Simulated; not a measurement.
# A sum rule for CdTe

CdTe, cubic, space group F4̄3m (No. 216), with a = 6.480 Å. The program computed the response with PBEsol and spin–orbit coupling, for independent particles, on a mesh of 10 × 10 × 10 k-points with the bands interpolated in between, with Gaussian lines of 0.17 eV full width.

All transitions between bands add to the electrons' share of the dielectric constant, ε∞, each weighted by the inverse of its energy.

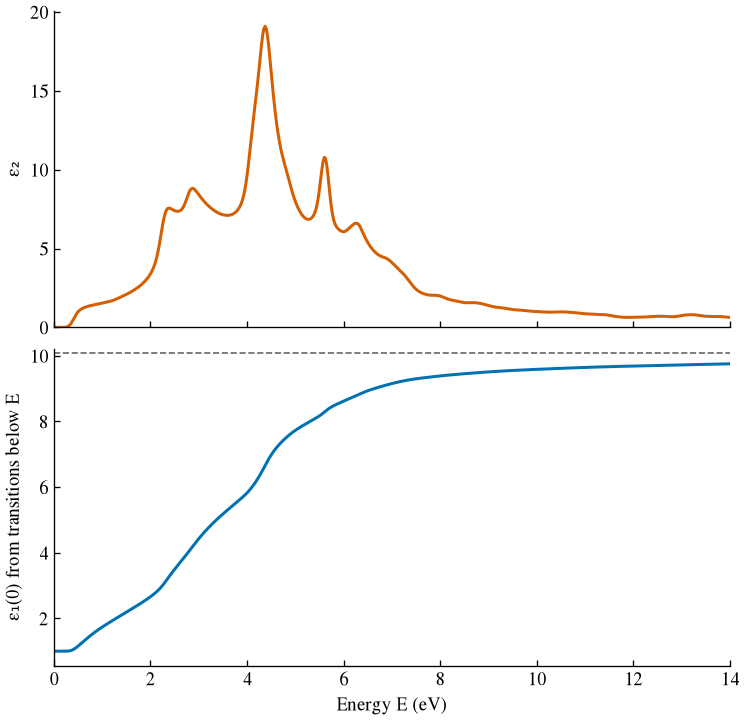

The lower curve adds up the transitions by ε₁(0) = 1 + (2/π) ∫ ε₂(E)/E dE, from zero to the energy on the axis. The dashed line marks where the run's own curve of ε₁ starts, 10.08. Half of what exceeds 1 is reached at 3.8 eV; transitions above 8 eV add 0.70. The integral ends at 9.76, so a small part comes from transitions beyond the plot. Weighted with E instead of 1/E, the same integral counts electrons: up to 14 eV it comes to 8.4 electrons for each CdTe.

Local fields, left out here, as a rule lower ε∞. Excitons are missing, so measured absorption is stronger near its onset. PBEsol as a rule gives too small a gap, and with it too large a dielectric constant.

Run time: 2.1 min on 4 threads of Arm Neoverse V1, shared host (SCF, optical response and bands, PBEsol, spin-orbit, CdTe, 2 atoms, k-mesh 6×6×6, cutoff 420 eV, dense mesh 10×10×10).
